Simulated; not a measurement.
# CH₈AlBOSi: one molecule under many settings

How do the results and run time of CH₈AlBOSi respond when the settings are drawn wide?

The runs use an electronic-structure code, Gaussian basis; the settings change from run to run.

## 1. The geometry

An earlier PBE0-D4 in a triple-zeta def2 set relaxation fixed the geometry.

SMILES `[CH3][Al]([SiH3])[BH]O`, 13 atoms, charge 0, spin multiplicity 1.

Atoms are counted from 1 here; the program's logs count them from 0.

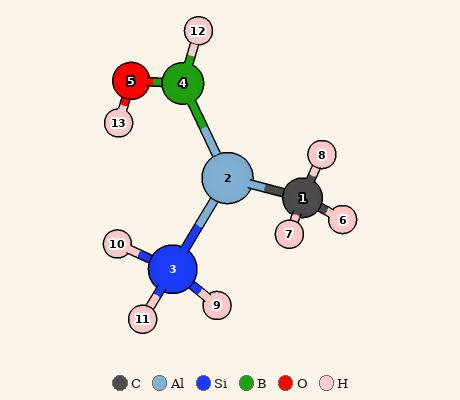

The structure; carbon dark grey, aluminium light blue, silicon blue, boron green, oxygen red, hydrogen pink; atoms are numbered from 1 in the order of the file.

## 2. B97M-V/def2-mTZVPP

Options: a grid of angular degree 47.

File in.yaml:

```yaml
crystal:
  periodic: [false, false, false]
  atoms:
    - {symbol: C, position_ang: [-1.744574, -0.026503, 1.552321]}
    - {symbol: Al, position_ang: [-0.393186, -0.184670, 0.147131]}
    - {symbol: Si, position_ang: [1.578398, 1.318488, 0.200537]}
    - {symbol: B, position_ang: [-0.358532, -1.538769, -1.548653]}
    - {symbol: O, position_ang: [0.676591, -1.464982, -2.419744]}
    - {symbol: H, position_ang: [-2.193282, 0.973030, 1.540648]}
    - {symbol: H, position_ang: [-1.294240, -0.146774, 2.543394]}
    - {symbol: H, position_ang: [-2.550889, -0.757158, 1.455810]}
    - {symbol: H, position_ang: [1.230107, 2.768762, 0.127640]}
    - {symbol: H, position_ang: [2.479087, 1.059482, -0.970902]}
    - {symbol: H, position_ang: [2.433305, 1.138805, 1.411785]}
    - {symbol: H, position_ang: [-1.170566, -2.382619, -1.829482]}
    - {symbol: H, position_ang: [1.328182, -0.791892, -2.195583]}
basis:
  gaussian: {orbitals: def2-mTZVPP, final_grid: {core_spheres: 20, valence_spheres: 16, degree: 47}}
hamiltonian: {xc: {name: B97M-V}}
output: {forces: true}
```

The run is started by

```sh
dft run in.yaml --threads 4 --pin off --events-out ev --progress --plain --max-ram 10444MiB
```

The log of the run:

```text
Functional definition: B97M-V
  name "B97M-V"
  cite "Mardirossian & Head-Gordon, J. Chem. Phys. 142, 074111 (2015) doi:10.1063/1.4907719"
  cite "Becke, J. Chem. Phys. 107, 8554 (1997) doi:10.1063/1.475007"
  cite "Vydrov & Van Voorhis, J. Chem. Phys. 133, 244103 (2010) doi:10.1063/1.3521275"
  # Of w^i u^j: cxij and so on, Table III.
  parameter cx00 = 1.000
  parameter cx01 = 1.308
  parameter cx02 = 1.901
  parameter cx10 = 0.416
  parameter cx11 = 3.070
  parameter css00 = 1.000
  parameter css02 = -1.855
  parameter css10 = -5.668
  parameter css32 = -20.497
  parameter css42 = -20.364
  parameter cos00 = 1.000
  parameter cos01 = 1.573
  parameter cos03 = -6.298
  parameter cos10 = 2.535
  parameter cos32 = -6.427
  parameter b = 6.0
  parameter c = 0.01
  gx(w, u) = cx00 + cx01*u + cx02*u^2 + (cx10 + cx11*u)*w
  gss(w, u) = css00 + css02*u^2 + css10*w + (css32*w^3 + css42*w^4)*u^2
  gos(w, u) = cos00 + cos01*u + cos03*u^3 + cos10*w + cos32*w^3*u^2
  exchange = spin_sum(e_x_unif_s*gx(b97_w, b97_u_x))
  correlation = spin_sum(e_c_pw_mod_same_spin*gss(b97_w, b97_u_same))
      + integral(e_c_pw_mod_opposite_spin*gos(b97_w_opposite, b97_u_opposite)) + vv10(b, c)
1448 factors; their error is unknown
mean field evaluation 1: about -18353.1835 eV, gradient 6.9e1 eV
mean field evaluation 2: about -18330.7965 eV, gradient 1.2e2 eV
mean field evaluation 4: about -18363.3601 eV, gradient 7.3e0 eV
mean field evaluation 8: about -18363.4984 eV, gradient 1.6e-1 eV
mean field evaluation 16: about -18363.4682 eV, gradient 1.1e-4 eV
mean field -18363.46817053 eV, -674.8450080611 hartree, gradient 5.9e-6 eV, S^2 0.000000; 0 other end points of the search recorded, 0 dependent functions left out
the calculation of the forces begins
reference -18363.46825070 eV, -674.8450110072 hartree; 27, 27 occupied and 124, 124 virtual orbitals, 1448 factors
Total energy: -18363.46825070 eV, -674.8450110072 hartree
Atom 0 at    -1.744574    -0.026503     1.552321 Å, force    -0.003823     0.015947     0.022865 eV/Å
Atom 1 at    -0.393186    -0.184670     0.147131 Å, force     0.014844    -0.017600    -0.036331 eV/Å
Atom 2 at     1.578398     1.318488     0.200537 Å, force    -0.046374    -0.028713     0.007005 eV/Å
Atom 3 at    -0.358532    -1.538769    -1.548653 Å, force     0.032204     0.019618     0.000762 eV/Å
Atom 4 at     0.676591    -1.464982    -2.419744 Å, force    -0.003158    -0.002722     0.002810 eV/Å
Atom 5 at    -2.193282     0.973030     1.540648 Å, force     0.014410    -0.134969     0.055437 eV/Å
Atom 6 at    -1.294240    -0.146774     2.543394 Å, force    -0.114707     0.024613    -0.089905 eV/Å
Atom 7 at    -2.550889    -0.757158     1.455810 Å, force     0.078780     0.110000     0.053438 eV/Å
Atom 8 at     1.230107     2.768762     0.127640 Å, force     0.033671    -0.026026     0.001243 eV/Å
Atom 9 at     2.479087     1.059482    -0.970902 Å, force    -0.006889     0.011464     0.021375 eV/Å
Atom 10 at     2.433305     1.138805     1.411785 Å, force    -0.002022     0.021827    -0.036009 eV/Å
Atom 11 at    -1.170566    -2.382619    -1.829482 Å, force     0.036574     0.032491     0.001681 eV/Å
Atom 12 at     1.328182    -0.791892    -2.195583 Å, force    -0.033511    -0.025929    -0.004371 eV/Å
Dipole moment:    -0.110035     0.043985     0.151312 e Å
```

It took 7 s on 4 threads of Intel Xeon Platinum 8375C at 2.90GHz, shared host.

Largest force 0.148 eV/Å, dipole 0.92 D.

## 3. wB97X/6-31++G**

Set apart from the defaults: coordinates scaled by 0.92, the search for lower states set to full.

File in.yaml:

```yaml
crystal:
  periodic: [false, false, false]
  atoms:
    - {symbol: C, position_ang: [-1.605008, -0.024382, 1.428135]}
    - {symbol: Al, position_ang: [-0.361731, -0.169896, 0.135360]}
    - {symbol: Si, position_ang: [1.452126, 1.213009, 0.184494]}
    - {symbol: B, position_ang: [-0.329850, -1.415668, -1.424761]}
    - {symbol: O, position_ang: [0.622464, -1.347783, -2.226165]}
    - {symbol: H, position_ang: [-2.017820, 0.895187, 1.417396]}
    - {symbol: H, position_ang: [-1.190701, -0.135032, 2.339923]}
    - {symbol: H, position_ang: [-2.346817, -0.696585, 1.339346]}
    - {symbol: H, position_ang: [1.131699, 2.547261, 0.117429]}
    - {symbol: H, position_ang: [2.280760, 0.974723, -0.893230]}
    - {symbol: H, position_ang: [2.238641, 1.047701, 1.298843]}
    - {symbol: H, position_ang: [-1.076921, -2.192009, -1.683123]}
    - {symbol: H, position_ang: [1.221927, -0.728541, -2.019936]}
basis:
  gaussian: {orbitals: "6-31++G**"}
hamiltonian: {xc: {name: wB97X}}
scf: {lower_state_search: full}
output: {forces: true}
```

Same command.

The log of the run:

```text
Functional definition: wB97X
  name "wB97X"
  cite "Chai & Head-Gordon, J. Chem. Phys. 128, 084106 (2008) doi:10.1063/1.2834918"
  cite "Becke, J. Chem. Phys. 107, 8554 (1997) doi:10.1063/1.475007"
  parameter omega = 0.3/bohr
  parameter cx = 0.157706
  parameter cx1 = 0.726479
  parameter cx2 = 1.04760
  parameter cx3 = -5.70635
  parameter cx4 = 13.2794
  parameter css1 = -4.33879
  parameter css2 = 18.2308
  parameter css3 = -31.7430
  parameter css4 = 17.2901
  parameter cos1 = 2.37031
  parameter cos2 = -11.3995
  parameter cos3 = 6.58405
  parameter cos4 = -3.78132
  # The coefficients of nought are those of the uniform gas.
  exchange = spin_sum(e_x_unif_sr(omega)*poly(b97_u_x, 1 - cx, cx1, cx2, cx3, cx4)) + cx*exact_x_sr(omega)
      + exact_x_lr(omega)
  correlation = spin_sum(e_c_pw_same_spin*poly(b97_u_same, 1, css1, css2, css3, css4))
      + integral(e_c_pw_opposite_spin*poly(b97_u_opposite, 1, cos1, cos2, cos3, cos4))
1321 factors; integrals over basis functions are off by at most 1.4e-3 eV
404 factors; integrals over basis functions are off by at most 1.9e-5 eV
mean field evaluation 1: about -18353.4471 eV, gradient 6.4e1 eV
mean field evaluation 2: about -18353.5901 eV, gradient 6.4e1 eV
mean field evaluation 4: about -18361.6087 eV, gradient 7.5e0 eV
mean field evaluation 8: about -18361.7278 eV, gradient 3.5e-1 eV
mean field evaluation 16: about -18361.7284 eV, gradient 5.4e-5 eV
mean field -18361.72835647 eV, -674.7810710739 hartree, gradient 1.7e-5 eV, S^2 0.000000; 0 other end points of the search recorded, 0 dependent functions left out
the calculation of the forces begins
reference -18361.72827552 eV, -674.7810680990 hartree; 27, 27 occupied and 124, 124 virtual orbitals, 1321 factors
Total energy: -18361.72827552 eV, -674.7810680990 hartree
Atom 0 at    -1.605008    -0.024382     1.428135 Å, force     0.520421    -0.240855    -0.691144 eV/Å
Atom 1 at    -0.361731    -0.169896     0.135360 Å, force     0.438245    -0.147404    -0.551375 eV/Å
Atom 2 at     1.452126     1.213009     0.184494 Å, force    -0.756670    -0.480936     0.089075 eV/Å
Atom 3 at    -0.329850    -1.415668    -1.424761 Å, force    -3.663842    -0.048823     3.348303 eV/Å
Atom 4 at     0.622464    -1.347783    -2.226165 Å, force     2.009996    -3.131461    -5.724517 eV/Å
Atom 5 at    -2.017820     0.895187     1.417396 Å, force    -1.612717     3.554019     0.003759 eV/Å
Atom 6 at    -1.190701    -0.135032     2.339923 Å, force     1.566838    -0.405448     3.558972 eV/Å
Atom 7 at    -2.346817    -0.696585     1.339346 Å, force    -2.936539    -2.627545    -0.315438 eV/Å
Atom 8 at     1.131699     2.547261     0.117429 Å, force    -0.665473     2.766647    -0.141544 eV/Å
Atom 9 at     2.280760     0.974723    -0.893230 Å, force     1.694570    -0.476335    -2.189539 eV/Å
Atom 10 at     2.238641     1.047701     1.298843 Å, force     1.630362    -0.345660     2.309405 eV/Å
Atom 11 at    -1.076921    -2.192009    -1.683123 Å, force    -2.133648    -2.116291    -0.619957 eV/Å
Atom 12 at     1.221927    -0.728541    -2.019936 Å, force     3.908457     3.700096     0.924000 eV/Å
Dipole moment:    -0.074426     0.106755     0.195889 e Å
```

Wall time 8.5 s (4 threads of Intel Xeon Platinum 8375C at 2.90GHz, shared host).

Largest force 6.828 eV/Å, dipole 1.13 D.

## 4. CAM-B3LYP/def2-TZVPD

This run has atoms shaken by 0.03 Å, the search for lower states set to off.

File in.yaml:

```yaml
crystal:
  periodic: [false, false, false]
  atoms:
    - {symbol: C, position_ang: [-1.743341, -0.036297, 1.527216]}
    - {symbol: Al, position_ang: [-0.405316, -0.185005, 0.159618]}
    - {symbol: Si, position_ang: [1.599513, 1.364065, 0.146506]}
    - {symbol: B, position_ang: [-0.359986, -1.567392, -1.497220]}
    - {symbol: O, position_ang: [0.666951, -1.488351, -2.432296]}
    - {symbol: H, position_ang: [-2.241408, 0.995385, 1.539797]}
    - {symbol: H, position_ang: [-1.296386, -0.203462, 2.529102]}
    - {symbol: H, position_ang: [-2.591371, -0.753339, 1.491794]}
    - {symbol: H, position_ang: [1.240769, 2.762568, 0.147870]}
    - {symbol: H, position_ang: [2.440460, 1.040298, -0.983468]}
    - {symbol: H, position_ang: [2.412618, 1.135866, 1.372183]}
    - {symbol: H, position_ang: [-1.176181, -2.400333, -1.834391]}
    - {symbol: H, position_ang: [1.335864, -0.781336, -2.228972]}
basis:
  gaussian: {orbitals: def2-TZVPD}
hamiltonian: {xc: {name: CAM-B3LYP}}
scf: {lower_state_search: off}
output: {forces: true}
```

Launched as before.

The log of the run:

```text
Functional definition: CAM-B3LYP
  name "CAM-B3LYP"
  cite "Yanai, Tew & Handy, Chem. Phys. Lett. 393, 51 (2004) doi:10.1016/j.cplett.2004.06.011"
  cite "Iikura, Tsuneda, Yanai & Hirao, J. Chem. Phys. 115, 3540 (2001) doi:10.1063/1.1383587"
  cite "Becke, Phys. Rev. A 38, 3098 (1988) doi:10.1103/PhysRevA.38.3098"
  cite "Lee, Yang & Parr, Phys. Rev. B 37, 785 (1988) doi:10.1103/PhysRevB.37.785"
  cite "Vosko, Wilk & Nusair, Can. J. Phys. 58, 1200 (1980) doi:10.1139/p80-159"
  parameter alpha = 0.19
  parameter beta = 0.46
  parameter omega = 0.33/bohr
  parameter ac = 0.81
  # Exact exchange under (alpha + beta erf(omega r))/r, Becke's under what is left of 1/r.
  exchange = (1 - alpha - beta)*b88_x + beta*b88_x_sr(omega) + alpha*exact_x + beta*exact_x_lr(omega)
  correlation = (1 - ac)*vwn5_c + ac*lyp_c
these checks for a lower state are left out or cut short: stability, starts, cluster_reference, orbital_swaps, neighbouring_geometries, increment
1488 factors; their error is unknown
665 factors; integrals over basis functions are off by at most 1.4e-5 eV
mean field evaluation 1: about -18357.8125 eV, gradient 6.5e1 eV
mean field evaluation 2: about -18353.7570 eV, gradient 8.1e1 eV
mean field evaluation 4: about -18365.9742 eV, gradient 3.3e0 eV
mean field evaluation 8: about -18366.0039 eV, gradient 2.5e-2 eV
mean field evaluation 16: about -18366.0041 eV, gradient 8.3e-5 eV
mean field -18366.00412141 eV, -674.9382025370 hartree, gradient 7.9e-6 eV, S^2 0.000000; 0 other end points of the search recorded, 0 dependent functions left out
the calculation of the forces begins
reference -18366.00430400 eV, -674.9382092471 hartree; 27, 27 occupied and 245, 245 virtual orbitals, 1488 factors
Total energy: -18366.00430400 eV, -674.9382092471 hartree
Atom 0 at    -1.743341    -0.036297     1.527216 Å, force    -1.448312     0.663547     0.906751 eV/Å
Atom 1 at    -0.405316    -0.185005     0.159618 Å, force     0.597385     0.139289    -0.423202 eV/Å
Atom 2 at     1.599513     1.364065     0.146506 Å, force    -0.817770    -1.009098     0.962776 eV/Å
Atom 3 at    -0.359986    -1.567392    -1.497220 Å, force     0.572345    -0.150555    -1.217559 eV/Å
Atom 4 at     0.666951    -1.488351    -2.432296 Å, force     0.079580     1.020653     1.208663 eV/Å
Atom 5 at    -2.241408     0.995385     1.539797 Å, force     0.813131    -1.226417     0.088644 eV/Å
Atom 6 at    -1.296386    -0.203462     2.529102 Å, force    -0.119608     0.338050    -0.392674 eV/Å
Atom 7 at    -2.591371    -0.753339     1.491794 Å, force     0.529796     0.292572    -0.252017 eV/Å
Atom 8 at     1.240769     2.762568     0.147870 Å, force    -0.082119     0.767405    -0.157889 eV/Å
Atom 9 at     2.440460     1.040298    -0.983468 Å, force     0.526608    -0.002514    -0.667487 eV/Å
Atom 10 at     2.412618     1.135866     1.372183 Å, force     0.055954     0.018944    -0.071909 eV/Å
Atom 11 at    -1.176181    -2.400333    -1.834391 Å, force     0.194917     0.177896     0.282195 eV/Å
Atom 12 at     1.335864    -0.781336    -2.228972 Å, force    -0.901907    -1.029774    -0.266292 eV/Å
Dipole moment:    -0.111754     0.128009     0.231936 e Å
Checks for a lower state left out: stability, starts, cluster_reference, orbital_swaps, neighbouring_geometries, increment
```

It took 8.5 s on 4 threads of Intel Xeon Platinum 8375C at 2.90GHz, shared host; peak memory 1.1 GiB.

Largest force 1.833 eV/Å, dipole 1.38 D.

## 5. SPW92/pcseg-2

Set apart from the defaults: coordinates scaled by 0.96, a grid of angular degree 47.

File in.yaml:

```yaml
crystal:
  periodic: [false, false, false]
  atoms:
    - {symbol: C, position_ang: [-1.674791, -0.025442, 1.490228]}
    - {symbol: Al, position_ang: [-0.377459, -0.177283, 0.141245]}
    - {symbol: Si, position_ang: [1.515262, 1.265749, 0.192515]}
    - {symbol: B, position_ang: [-0.344191, -1.477219, -1.486707]}
    - {symbol: O, position_ang: [0.649528, -1.406383, -2.322954]}
    - {symbol: H, position_ang: [-2.105551, 0.934109, 1.479022]}
    - {symbol: H, position_ang: [-1.242470, -0.140903, 2.441658]}
    - {symbol: H, position_ang: [-2.448853, -0.726872, 1.397578]}
    - {symbol: H, position_ang: [1.180903, 2.658012, 0.122534]}
    - {symbol: H, position_ang: [2.379923, 1.017102, -0.932066]}
    - {symbol: H, position_ang: [2.335973, 1.093253, 1.355314]}
    - {symbol: H, position_ang: [-1.123744, -2.287314, -1.756302]}
    - {symbol: H, position_ang: [1.275054, -0.760217, -2.107759]}
basis:
  gaussian: {orbitals: pcseg-2, final_grid: {core_spheres: 20, valence_spheres: 16, degree: 47}}
hamiltonian: {xc: {name: SPW92}}
output: {forces: true}
```

The command is unchanged.

The log of the run:

```text
Functional definition: SPW92
  name "SPW92"
  cite "Dirac, Proc. Camb. Phil. Soc. 26, 376 (1930) doi:10.1017/S0305004100016108"
  cite "Slater, Phys. Rev. 81, 385 (1951) doi:10.1103/PhysRev.81.385"
  cite "Perdew & Wang, Phys. Rev. B 45, 13244 (1992) doi:10.1103/PhysRevB.45.13244"
  exchange = slater_x
  correlation = pw_c
1426 factors; their error is unknown
mean field evaluation 1: about -18254.6216 eV, gradient 9.4e1 eV
mean field evaluation 2: about -18192.5752 eV, gradient 1.7e2 eV
mean field evaluation 4: about -18272.6942 eV, gradient 2.0e1 eV
mean field evaluation 8: about -18273.5203 eV, gradient 2.0e-1 eV
mean field evaluation 16: about -18273.4554 eV, gradient 7.5e-3 eV
mean field -18273.45539164 eV, -671.5370994499 hartree, gradient 4.1e-5 eV, S^2 0.000000; 0 other end points of the search recorded, 0 dependent functions left out
the calculation of the forces begins
reference -18273.45545231 eV, -671.5371016795 hartree; 27, 27 occupied and 243, 243 virtual orbitals, 1426 factors
Total energy: -18273.45545231 eV, -671.5371016795 hartree
Atom 0 at    -1.674791    -0.025442     1.490228 Å, force     0.623378    -0.168285    -0.725071 eV/Å
Atom 1 at    -0.377459    -0.177283     0.141245 Å, force     0.144264    -0.036489    -0.169836 eV/Å
Atom 2 at     1.515262     1.265749     0.192515 Å, force    -0.665773    -0.489556    -0.000338 eV/Å
Atom 3 at    -0.344191    -1.477219    -1.486707 Å, force    -1.003241     0.249242     1.243217 eV/Å
Atom 4 at     0.649528    -1.406383    -2.322954 Å, force    -0.037030    -1.762868    -2.135727 eV/Å
Atom 5 at    -2.105551     0.934109     1.479022 Å, force    -0.768697     1.749774    -0.006010 eV/Å
Atom 6 at    -1.242470    -0.140903     2.441658 Å, force     0.788305    -0.187935     1.733579 eV/Å
Atom 7 at    -2.448853    -0.726872     1.397578 Å, force    -1.417192    -1.294813    -0.184054 eV/Å
Atom 8 at     1.180903     2.658012     0.122534 Å, force    -0.297583     1.276497    -0.071907 eV/Å
Atom 9 at     2.379923     1.017102    -0.932066 Å, force     0.783777    -0.223398    -1.015893 eV/Å
Atom 10 at     2.335973     1.093253     1.355314 Å, force     0.759960    -0.158103     1.057733 eV/Å
Atom 11 at    -1.123744    -2.287314    -1.756302 Å, force    -1.025762    -1.018340    -0.300614 eV/Å
Atom 12 at     1.275054    -0.760217    -2.107759 Å, force     2.115595     2.064274     0.574920 eV/Å
Dipole moment:    -0.086405     0.078715     0.172312 e Å
```

Wall time 3.6 s (4 threads of Intel Xeon Platinum 8375C at 2.90GHz, shared host).

Largest force 3.011 eV/Å, dipole 1.00 D.

## 6. rPW86-PBE/6-31++G**

Set apart from the defaults: atoms shaken by 0.15 Å, density fitting with def2-universal-jkfit, a grid of angular degree 11.

File in.yaml:

```yaml
crystal:
  periodic: [false, false, false]
  atoms:
    - {symbol: C, position_ang: [-1.904721, -0.033536, 1.402196]}
    - {symbol: Al, position_ang: [-0.218935, -0.265959, 0.049991]}
    - {symbol: Si, position_ang: [1.491985, 1.140468, 0.305280]}
    - {symbol: B, position_ang: [-0.404836, -1.729648, -1.475452]}
    - {symbol: O, position_ang: [0.667018, -1.209184, -2.516185]}
    - {symbol: H, position_ang: [-1.858845, 0.874447, 1.520135]}
    - {symbol: H, position_ang: [-1.292914, -0.186089, 2.416481]}
    - {symbol: H, position_ang: [-2.833654, -0.348096, 1.424651]}
    - {symbol: H, position_ang: [1.437112, 2.717799, 0.206528]}
    - {symbol: H, position_ang: [2.420935, 1.177940, -0.869573]}
    - {symbol: H, position_ang: [2.424209, 1.299088, 1.261649]}
    - {symbol: H, position_ang: [-1.184630, -2.226534, -1.839655]}
    - {symbol: H, position_ang: [1.070509, -0.729228, -2.136952]}
basis:
  gaussian: {orbitals: "6-31++G**", fitting: {mean_field: def2-universal-jkfit}, final_grid: {core_spheres: 5, valence_spheres: 4, degree: 11}}
hamiltonian: {xc: {name: rPW86-PBE}}
```

Launched as before.

The log of the run:

```text
Functional definition: rPW86-PBE
  name "rPW86-PBE"
  cite "Murray, Lee & Langreth, J. Chem. Theory Comput. 5, 2754 (2009) doi:10.1021/ct900365q"
  cite "Perdew, Burke & Ernzerhof, Phys. Rev. Lett. 77, 3865 (1996) doi:10.1103/PhysRevLett.77.3865"
  parent pbe
  exchange = rpw86_x
  correlation = pbe_c
627 factors; integrals over basis functions are off by at most 3.6e-1 eV
mean field evaluation 1: about -18359.2348 eV, gradient 1.0e2 eV
mean field evaluation 2: about -18225.9002 eV, gradient 2.1e2 eV
mean field evaluation 4: about -18380.6418 eV, gradient 2.4e1 eV
mean field evaluation 8: about -18382.1087 eV, gradient 2.5e-1 eV
mean field evaluation 16: about -18382.1648 eV, gradient 8.5e-4 eV
mean field -18382.16484107 eV, -675.5320980305 hartree, gradient 6.5e-5 eV, S^2 0.000000; 0 other end points of the search recorded, 0 dependent functions left out
reference -18382.16504461 eV, -675.5321055105 hartree; 27, 27 occupied and 124, 124 virtual orbitals, 627 factors
Total energy: -18382.16504461 eV, -675.5321055105 hartree
```

Run time: 1.2 s. Hardware: 4 threads of Intel Xeon Platinum 8375C at 2.90GHz, shared host.

(Part 1 of 2 ends here.)
